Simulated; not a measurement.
# LuAs: response properties, part 2 of 3

Aim: for LuAs, find the equilibrium cell, tighten the relaxation for response calculations, get the zone-centre modes and compute the elastic constants.

DFT LDA, scalar-relativistic, plane waves, PAW.

### Step 4. Relaxing to 0.001 eV/Å, with the smearing for a metal

Response runs need a geometry at rest under their own mesh and occupations; hence this stricter relaxation.

input.yaml

```yaml
crystal:
  lattice:
    - [0.0, 2.7737020839, 2.7737020839]
    - [2.7737020839, 0.0, 2.7737020839]
    - [2.7737020839, 2.7737020839, 0.0]
  atoms:
    - { symbol: Lu, position: [0.5, 0.5, 0.5] }
    - { symbol: As, position: [0.0, 0.0, 0.0] }
basis:
  ecutwfc: 420
kpoints:
  mp_grid: { grid: [12, 12, 12] }
hamiltonian:
  xc: lda
scf:
  occupations: { method: fermi_dirac, width: 0.15 }
output:
  forces: true
  stress: true
  eigenvalues: true
relax:
  adjacent_minimum: "off"
  f_tol: 0.001
  max_steps: 60
  cell: { stress_tol: 0.01 }
```

Run with:

```console
$ dft run input.yaml --threads 1 --pin off --max-ram 2560MiB --backend cpu --events-out ev --progress --plain --runs-dir out
```

The log of the run:

```text
Warning: RAYON_NUM_THREADS=1 ignored (pool sized by the plan → 1); use --threads N
band count auto-derived: 25 (N_el = 40.0; filled up to band 20; 24 by the electrons, moments and atoms)
Engine: dft, x86_64-unknown-linux-gnu
Pseudopotentials: kind: paw
Pseudopotential: Lu, paw, valence charge 25, recommended cutoff 420 eV (normal), Lu.paw
Pseudopotential: As, paw, valence charge 15, recommended cutoff 420 eV (normal), As.paw
Functional definition: SPW92
  exchange = slater_x
  correlation = pw_c
Crystal: 2 atoms, lattice volume = 42.679 Å³
Basis set: ecut = 420 eV, 869 PW (Γ)
Bands: 25, of which v1, the nominal top of the filled ones, is band 20 counted from 1 (19 counted from 0)
Symmetry: 48 space group operations
Space group: Fm-3m (ITA 225), of the structure as read, at distance tolerance 3.5e-5 Å
k-points: 72 of 1728
Non-local potential: Lu, projectors of the file, l = 0: 3, l = 1: 2, l = 2: 2, l = 3: 3
Non-local potential: As, projectors of the file, l = 0: 2, l = 1: 2, l = 2: 3, l = 3: 1
PAW form: soft (Blöchl's): semilocal exchange-correlation on the pseudo side does not see the compensation charge
PAW frozen core: Lu, regenerated for the run's functional, and the local potential with it (the file was generated under x = pbe(κ = 0.804, μ = 0.2195149727645171), c = pbe(β = 0.06672455060314922))
PAW frozen core: As, regenerated for the run's functional, and the local potential with it (the file was generated under x = pbe(κ = 0.804, μ = 0.2195149727645171), c = pbe(β = 0.06672455060314922))
PAW one-centre angular grid: Lu, 590 points (default); XC on 64 Gauss nodes
PAW one-centre angular grid: As, 590 points (default); XC on 64 Gauss nodes
Initial density: superposition of atomic densities (neutral atoms: chi_scale 0, normalization atom), corrected by the library's trained network
Initial wavefunctions: pseudopotential atomic-orbital guess
Functional: x = slater, c = lda
SCF iter   1: F=—  HF=-19269.679868 eV  |F-HF|=—  |Δ(HF+E_count)|=         —  Δρ=3.97e-3  dr2=3.25e-3  ethr=1.77e-3  ⟨swp⟩=5.4  Hψ=8709  notcnv=0
preconditioner: auto → Kerker (q_TF=auto, 2.699 Å⁻¹)  [metal: Δε(μ)=0.154 eV  Ē_g=20.161 eV  σ=0.150 eV  W_gap=0.25  n_scr=14 (ndim 8)  ℏωp=35.0 eV  f_vac=0.000  D(μ)=0.25/eV (n_scr^D=0)]
SCF iter   2: F=—  HF=-19269.677063 eV  |F-HF|=—  |Δ(HF+E_count)|=   2.81e-3  Δρ=2.55e-3  dr2=1.60e-3  ethr=8.13e-6  ⟨swp⟩=3.0  Hψ=4517  notcnv=0
SCF iter   3: F=—  HF=-19269.676868 eV  |F-HF|=—  |Δ(HF+E_count)|=   1.95e-4  Δρ=1.41e-3  dr2=6.42e-4  ethr=3.99e-6  ⟨swp⟩=2.9  Hψ=3779  notcnv=0
SCF iter   4: F=—  HF=-19269.676650 eV  |F-HF|=—  |Δ(HF+E_count)|=   2.18e-4  Δρ=3.71e-4  dr2=7.16e-5  ethr=1.60e-6  ⟨swp⟩=2.8  Hψ=3520  notcnv=0
SCF iter   5: F=—  HF=-19269.676624 eV  |F-HF|=—  |Δ(HF+E_count)|=   2.54e-5  Δρ=1.52e-4  dr2=1.24e-5  ethr=1.79e-7  ⟨swp⟩=2.4  Hψ=3321  notcnv=0
SCF iter   6: F=—  HF=-19269.676621 eV  |F-HF|=—  |Δ(HF+E_count)|=   3.00e-6  Δρ=4.44e-5  dr2=7.48e-7  ethr=3.11e-8  ⟨swp⟩=2.1  Hψ=3252  notcnv=0
SCF iter   7: F=—  HF=-19269.676621 eV  |F-HF|=—  |Δ(HF+E_count)|=   2.32e-8  Δρ=1.81e-5  dr2=9.37e-8  ethr=2.50e-10  ⟨swp⟩=7.4  Hψ=13111  notcnv=0
SCF iter   8: F=-19269.676621 eV  HF=-19269.676621 eV  |F-HF|=1.20e-9  |Δ(HF+E_count)|=   9.66e-8  Δρ=3.24e-6  dr2=3.43e-9  ethr=2.34e-10  ⟨swp⟩=6.2  Hψ=8851  notcnv=0
SCF 1 converged in 8 iterations: F = -19269.676621 eV  dr2 = 3.43e-9
relax step   1: F+E_penalty+E_count = -19269.67662107 eV  Δ(F+E_penalty+E_count) = +0.000e0 eV  max|allowed force component| = 1.933e-28 eV/Å  Δτ_max = 0.0000 Å  P = -0.046 GPa  Ω = 42.679 Å³  (8 SCF iters, dr2 threshold 1.00e-7 eV, accepted)
Crystal: 2 atoms, lattice volume = 42.633 Å³
Initial density: handed on by an earlier stage of this run
Initial wavefunctions: those handed on with the density
iter 1 solved again at ethr=8.05e-9 eV; its pass at ethr=3.10e-3 eV (dr2=3.22e-6 eV) is discarded
SCF iter   1: F=—  HF=-19269.676634 eV  |F-HF|=—  |Δ(HF+E_count)|=         —  Δρ=6.26e-5  dr2=2.69e-6  ethr=8.05e-9  ⟨swp⟩=3.1  Hψ=10608  notcnv=0
preconditioner: auto → Kerker (q_TF=auto, 2.699 Å⁻¹)  [metal: Δε(μ)=0.153 eV  Ē_g=20.144 eV  σ=0.150 eV  W_gap=0.25  n_scr=14 (ndim 8)  ℏωp=35.1 eV  f_vac=0.000  D(μ)=0.26/eV (n_scr^D=0)]
SCF iter   2: F=—  HF=-19269.676633 eV  |F-HF|=—  |Δ(HF+E_count)|=   6.96e-7  Δρ=3.73e-5  dr2=1.10e-6  ethr=6.73e-9  ⟨swp⟩=2.2  Hψ=2783  notcnv=0
SCF iter   3: F=—  HF=-19269.676633 eV  |F-HF|=—  |Δ(HF+E_count)|=   2.83e-7  Δρ=1.90e-5  dr2=8.83e-8  ethr=2.75e-9  ⟨swp⟩=2.7  Hψ=3547  notcnv=0
SCF iter   4: F=—  HF=-19269.676632 eV  |F-HF|=—  |Δ(HF+E_count)|=   1.62e-7  Δρ=7.92e-6  dr2=2.84e-8  ethr=2.21e-10  ⟨swp⟩=3.0  Hψ=4221  notcnv=0
SCF iter   5: F=—  HF=-19269.676632 eV  |F-HF|=—  |Δ(HF+E_count)|=   7.13e-9  Δρ=3.55e-6  dr2=6.60e-9  ethr=7.10e-11  ⟨swp⟩=2.4  Hψ=3330  notcnv=0
SCF iter   6: F=-19269.676632 eV  HF=-19269.676632 eV  |F-HF|=2.76e-10  |Δ(HF+E_count)|=  1.20e-10  Δρ=1.50e-6  dr2=6.76e-10  ethr=1.33e-11  ⟨swp⟩=6.1  Hψ=8966  notcnv=0
SCF 2 converged in 6 iterations: F = -19269.676632 eV  dr2 = 6.76e-10
relax step   2: F+E_penalty+E_count = -19269.67663243 eV  Δ(F+E_penalty+E_count) = -1.135e-5 eV  max|allowed force component| = 1.860e-29 eV/Å  Δτ_max = 0.0000 Å  P = +0.052 GPa  Ω = 42.633 Å³  energy of the carried Pulay correction = +1.213e-5 eV  (6 SCF iters, dr2 threshold 5.33e-9 eV, rejected (line search))
Crystal: 2 atoms, lattice volume = 42.657 Å³
iter 1 solved again at ethr=2.27e-9 eV; its pass at ethr=3.10e-3 eV (dr2=9.07e-7 eV) is discarded
SCF iter   1: F=—  HF=-19269.676630 eV  |F-HF|=—  |Δ(HF+E_count)|=         —  Δρ=3.26e-5  dr2=7.54e-7  ethr=2.27e-9  ⟨swp⟩=3.0  Hψ=10603  notcnv=0
preconditioner: auto → Kerker (q_TF=auto, 2.699 Å⁻¹)  [metal: Δε(μ)=0.153 eV  Ē_g=20.144 eV  σ=0.150 eV  W_gap=0.25  n_scr=14 (ndim 8)  ℏωp=35.0 eV  f_vac=0.000  D(μ)=0.26/eV (n_scr^D=0)]
SCF iter   2: F=—  HF=-19269.676630 eV  |F-HF|=—  |Δ(HF+E_count)|=   2.01e-7  Δρ=2.00e-5  dr2=3.12e-7  ethr=1.89e-9  ⟨swp⟩=1.8  Hψ=2014  notcnv=0
SCF iter   3: F=—  HF=-19269.676630 eV  |F-HF|=—  |Δ(HF+E_count)|=   8.49e-8  Δρ=9.16e-6  dr2=1.91e-8  ethr=7.79e-10  ⟨swp⟩=2.5  Hψ=3344  notcnv=0
SCF iter   4: F=—  HF=-19269.676630 eV  |F-HF|=—  |Δ(HF+E_count)|=   3.61e-8  Δρ=3.92e-6  dr2=6.00e-9  ethr=4.79e-11  ⟨swp⟩=3.0  Hψ=4199  notcnv=0
SCF iter   5: F=—  HF=-19269.676630 eV  |F-HF|=—  |Δ(HF+E_count)|=   1.85e-9  Δρ=1.61e-6  dr2=1.18e-9  ethr=1.50e-11  ⟨swp⟩=2.5  Hψ=3425  notcnv=0
SCF iter   6: F=—  HF=-19269.676630 eV  |F-HF|=—  |Δ(HF+E_count)|=  3.27e-11  Δρ=5.85e-7  dr2=1.09e-10  ethr=2.95e-12  ⟨swp⟩=2.1  Hψ=3229  notcnv=0
SCF iter   7: F=—  HF=-19269.676630 eV  |F-HF|=—  |Δ(HF+E_count)|=  2.55e-11  Δρ=1.13e-7  dr2=6.17e-12  ethr=2.72e-13 (applied; sched 1.00e-12)  ⟨swp⟩=2.5  Hψ=3146  notcnv=0
SCF iter   8: F=—  HF=-19269.676630 eV  |F-HF|=—  |Δ(HF+E_count)|=    0.00e0  Δρ=5.13e-8  dr2=1.23e-12  ethr=1.54e-14 (applied; sched 1.00e-12)  ⟨swp⟩=3.4  Hψ=4372  notcnv=0
SCF iter   9: F=-19269.676630 eV  HF=-19269.676630 eV  |F-HF|=3.64e-12  |Δ(HF+E_count)|=  7.28e-12  Δρ=1.58e-8  dr2=7.34e-14  ethr=1.00e-12  ⟨swp⟩=6.6  Hψ=9583  notcnv=0
SCF 3 converged in 9 iterations: F = -19269.676630 eV  dr2 = 7.34e-14
relax step   3: F+E_penalty+E_count = -19269.67662987 eV  Δ(F+E_penalty+E_count) = -8.799e-6 eV  max|allowed force component| = 3.583e-29 eV/Å  Δτ_max = 0.0000 Å  P = -0.000 GPa  Ω = 42.657 Å³  energy of the carried Pulay correction = +5.721e-6 eV  (9 SCF iters, accepted)
Initial wavefunctions: pseudopotential atomic-orbital guess (no wavefunctions were taken with the density)
iter 1 solved again at ethr=7.90e-9 eV; its pass at ethr=3.10e-3 eV (dr2=3.16e-6 eV) is discarded
SCF iter   1: F=—  HF=-19269.676617 eV  |F-HF|=—  |Δ(HF+E_count)|=         —  Δρ=1.48e-6  dr2=1.68e-10  ethr=7.90e-9  ⟨swp⟩=5.8  Hψ=17464  notcnv=0
preconditioner: auto → Kerker (q_TF=auto, 2.699 Å⁻¹)  [metal: Δε(μ)=0.153 eV  Ē_g=20.143 eV  σ=0.150 eV  W_gap=0.25  n_scr=14 (ndim 8)  ℏωp=35.0 eV  f_vac=0.000  D(μ)=0.26/eV (n_scr^D=0)]
SCF iter   2: F=—  HF=-19269.676618 eV  |F-HF|=—  |Δ(HF+E_count)|=   5.57e-7  Δρ=8.32e-7  dr2=1.40e-10  ethr=4.19e-13 (applied; sched 1.00e-12)  ⟨swp⟩=4.9  Hψ=6674  notcnv=0
SCF iter   3: F=—  HF=-19269.676618 eV  |F-HF|=—  |Δ(HF+E_count)|=  5.46e-11  Δρ=4.59e-7  dr2=3.10e-11  ethr=3.50e-13 (applied; sched 1.00e-12)  ⟨swp⟩=3.2  Hψ=3791  notcnv=0
SCF iter   4: F=—  HF=-19269.676618 eV  |F-HF|=—  |Δ(HF+E_count)|=  3.64e-12  Δρ=2.09e-7  dr2=8.71e-12  ethr=7.76e-14 (applied; sched 1.00e-12)  ⟨swp⟩=2.7  Hψ=3897  notcnv=0
SCF iter   5: F=—  HF=-19269.676618 eV  |F-HF|=—  |Δ(HF+E_count)|=  7.28e-12  Δρ=4.85e-8  dr2=4.80e-13  ethr=1.00e-12  ⟨swp⟩=6.7  Hψ=12753  notcnv=0
SCF iter   6: F=-19269.676618 eV  HF=-19269.676618 eV  |F-HF|=7.28e-12  |Δ(HF+E_count)|=    0.00e0  Δρ=2.74e-8  dr2=2.63e-13  ethr=1.00e-12  ⟨swp⟩=6.7  Hψ=9400  notcnv=0
SCF 4 converged in 6 iterations: F = -19269.676618 eV  dr2 = 2.63e-13
relax step   4: F+E_penalty+E_count = -19269.67661770 eV  Δ(F+E_penalty+E_count) = +1.217e-5 eV  max|allowed force component| = 4.155e-29 eV/Å  Δτ_max = 0.0000 Å  P = -0.000 GPa  Ω = 42.657 Å³  stress off target by 9.17e-6 GPa  SCF on the basis re-selected at this cell (its energy is not comparable with the rows above)  (6 SCF iters)
basis re-selected at this cell: Δ(F+E_penalty+E_count) = +1.217e-5 eV, ΔP = +0.000 GPa vs the last step (what re-selecting the basis moved, of the pressure what is left beyond the Pulay correction that the steps carried, after the strain that the cell walked since its last selection, with what the two solves' SCF thresholds leave and, on support functions, any second-order correction that the steps lacked; it is no measure of the basis error at this ecutwfc). This SCF's stress stands 9.17e-6 GPa from its target on what of the cell is left free (relax.cell.stress_tol is 1.00e-2 GPa) and its largest allowed force component is 4.15e-29 eV/Å (relax.f_tol is 1.00e-3 eV/Å): within both
SCF converged after 6 iterations
Free energy (F): -19269.676618 eV
Harris-Foulkes:  -19269.676618 eV  (|F-HF|=7.28e-12)
Internal energy: -19269.656478 eV  (E = F + TS)
E sigma→0 (E₀):  -19269.666548 eV
Entropy (-TS):   -0.020140 eV (-10.070 meV/atom)
Fermi energy:    14.279716 eV
--- Per-component energies (eV) ---
  E_band       = -146.945044
  E_kinetic    = 528.095238
  E_local      = -8004.287420  (includes V_loc(G=0)·N_el)
  E_nonlocal   = -78.512470
  E_hartree    = 3588.663917
  E_xc         = -298.245123
  E_vxc        = -341.257063  (∫ρ·V_xc dr)
  E_paw        = -8890.013112  (= ΣΔE_a)
  E_vpaw       = 571.688808  (= ΣTr[D̂ρ^β])
  E_aug_tail   = 0.000037  (compensation charges beyond the density's cutoff)
  E_ewald      = -6119.751410
  E_core_change = 4.393865  (= ΣΔE_core)
  E_smearing   = -0.020140  (= −TS)
  E_closure    = -0.000000  (closes the sum)
  Σ components = -19269.676618   (vs F -19269.676618, Δ=0.00e0)
--- Forces (eV/Å), atoms counted from 1 ---
  atom   1  Lu     0.00000000    -0.00000000    -0.00000000
  atom   2  As     0.00000000    -0.00000000    -0.00000000
  max |Σ_I F_I| component: 1.02e-28 eV/Å
--- Stress (GPa, compression-positive) ---
       -0.000009      -0.000000      -0.000000
       -0.000000      -0.000009      -0.000000
       -0.000000       0.000000      -0.000009
  P = ⅓ Tr σ = -0.0000 GPa (-0.000 kbar)
--- Band table (eV; the first three rows and the last of 72) ---
  k-point 0: bands = ["-41.5128", "-20.3992", "-20.3992", "-20.3793", "-20.3793", "-20.3793", "-12.1823", "-12.1823", "-12.1823", "2.3917", "9.5664", "9.5664", "9.5664", "9.6153", "9.6709", "9.6709", "9.6709", "15.1019", "15.1019", "15.1019", "15.7310", "15.7310", "15.7310", "16.7515", "16.7515"]
  k-point 1: bands = ["-41.5125", "-20.3993", "-20.3993", "-20.3793", "-20.3792", "-20.3792", "-12.1953", "-12.1829", "-12.1829", "2.4896", "9.5624", "9.5707", "9.5707", "9.6170", "9.6680", "9.6680", "9.6710", "14.1260", "14.5227", "14.5227", "15.9438", "15.9438", "16.1039", "17.3821", "17.3821"]
  k-point 2: bands = ["-41.5115", "-20.3999", "-20.3999", "-20.3792", "-20.3790", "-20.3790", "-12.2305", "-12.1844", "-12.1844", "2.7716", "9.5501", "9.5831", "9.5831", "9.6215", "9.6606", "9.6606", "9.6713", "12.7409", "13.7082", "13.7082", "16.3046", "16.3151", "16.3151", "18.6006", "18.6006"]
  k-point 71: bands = ["-41.5057", "-20.4005", "-20.3981", "-20.3785", "-20.3785", "-20.3767", "-12.2911", "-12.2911", "-12.2446", "4.1352", "9.5838", "9.6220", "9.6220", "9.6458", "9.6458", "9.6560", "9.6696", "11.4670", "11.4670", "11.5023", "17.4202", "17.4202", "17.8655", "19.5847", "20.0369"]
--- Relaxed structure (3 steps of the walk, 2 accepted, 1 SCFs on fresh bases) ---
  F+E_penalty+E_count = -19269.67661770 eV   max|allowed force component| = 4.155e-29 eV/Å   (the final SCF, on the basis selected at the relaxed cell)
  cell:  # Å, volume = 42.6572 Å³
    - [-1.528611609868677e-34, 2.7732399171363324, 2.7732399171363324]
    - [2.7732399171363324, -5.09537203289559e-34, 2.7732399171363324]
    - [2.7732399171363324, 2.7732399171363324, -5.6049092361851485e-34]
  atoms:
    - { symbol: Lu, position: [0.5, 0.5, 0.5] }
    - { symbol: As, position: [1.539307802114918e-46, -1.4340559865856928e-46, -1.9340021103495126e-46] }
```

It took 40 s on 1 thread of an x86-64 CPU, shared host; peak memory 0.41 GiB.

The steps of the relaxation:

| step | energy from step 1 (eV/cell) | largest force component (eV/Å) | pressure (GPa) | volume (Å³) |
| --- | --- | --- | --- | --- |
| 1 | 0.0000 | 0.0000 | -0.05 | 42.68 |
| 2 | 0.0000 | 0.0000 | 0.05 | 42.63 |
| 3 | 0.0000 | 0.0000 | 0.00 | 42.66 |
| 4 | 0.0000 | 0.0000 | 0.00 | 42.66 |

Step 1 is the start. Step 4 repeats the geometry before it on a plane-wave basis chosen anew for that cell, so its energy need not be comparable with the rows above. Step 2 was tried and not accepted.

Lengths and angles in the start's conventional setting:

|  | before | after | change |
| --- | --- | --- | --- |
| a (Å) | 5.547 | 5.546 | 0.0 % |
| b (Å) | 5.547 | 5.546 | 0.0 % |
| c (Å) | 5.547 | 5.546 | 0.0 % |
| volume (Å³/atom) | 21.34 | 21.33 | 0.0 % |
| shortest distance (Å) | 2.774 | 2.773 | 0.0 % |
| space group (0.01 Å) | Fm-3m | Fm-3m | same |

The run keeps the 48 symmetry operations of the start, so it could not have lowered the symmetry.

### Step 5. Zone-centre modes

input.yaml

```yaml
crystal:
  lattice:
    - [0.0, 2.7732399171, 2.7732399171]
    - [2.7732399171, 0.0, 2.7732399171]
    - [2.7732399171, 2.7732399171, 0.0]
  atoms:
    - { symbol: Lu, position: [0.5, 0.5, 0.5] }
    - { symbol: As, position: [0.0, 0.0, 0.0] }
basis:
  ecutwfc: 420
kpoints:
  mp_grid: { grid: [12, 12, 12] }
hamiltonian:
  xc: lda
scf:
  occupations: { method: fermi_dirac, width: 0.15 }
output:
  eigenvalues: true
phonons:
  method: dfpt
  eigenvectors: true
```

Run with:

```console
$ dft run input.yaml --threads 1 --pin off --max-ram 2560MiB --backend cpu --events-out ev --progress --plain --runs-dir out
```

The log of the run, cut to the lines that bear on the results:

```text
Warning: RAYON_NUM_THREADS=1 ignored (pool sized by the plan → 1); use --threads N
band count auto-derived: 25 (N_el = 40.0; filled up to band 20; 24 by the electrons, moments and atoms)
[...]
Pseudopotentials: kind: paw
Pseudopotential: Lu, paw, valence charge 25, recommended cutoff 420 eV (normal), Lu.paw
Pseudopotential: As, paw, valence charge 15, recommended cutoff 420 eV (normal), As.paw
Functional definition: SPW92
[...]
  k mesh reduced under 8 symmetry operations, with k and −k counted as one. Each operation leaves every solved perturbation unchanged. A smaller set is not used because it would not reduce the number of displacements times k-points to solve
  ASR residual: 2.251e-4 → 0.000e0 eV/Å²; symmetrization residual: 4.948e-6 eV/Å²
  ASR residual per site (eV/Å²): 2.25e-4 1.24e-5
  Γ frequencies (cm⁻¹): 0.00 0.00 0.00 183.40 183.40 183.40
  non-analytic LO–TO correction: not included (Born effective charges unavailable; polar crystals: no LO–TO splitting at Γ)
```

Run time: 99 s. Hardware: 1 thread of an x86-64 CPU, shared host; peak memory 0.81 GiB.

Optical levels at the zone centre, without the three acoustic modes (i: imaginary):

| cm⁻¹ | modes |
| --- | --- |
| 183 | 3 |

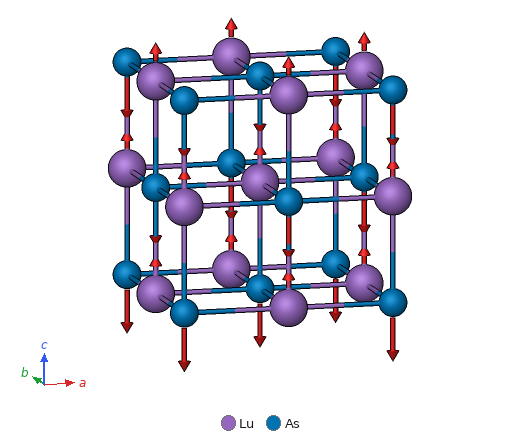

Displacements in the lowest optical mode (183 cm⁻¹), as red arrows in proportion to each atom's move. It is one member of a degenerate level, so its direction within the level is arbitrary.

[end of part 2 of 3]

Hardware used for the timed runs behind this: one thread of Intel Xeon at 2.5 GHz (Skylake/Cascade Lake), where recorded. Some machines were shared, and the program was a development build.
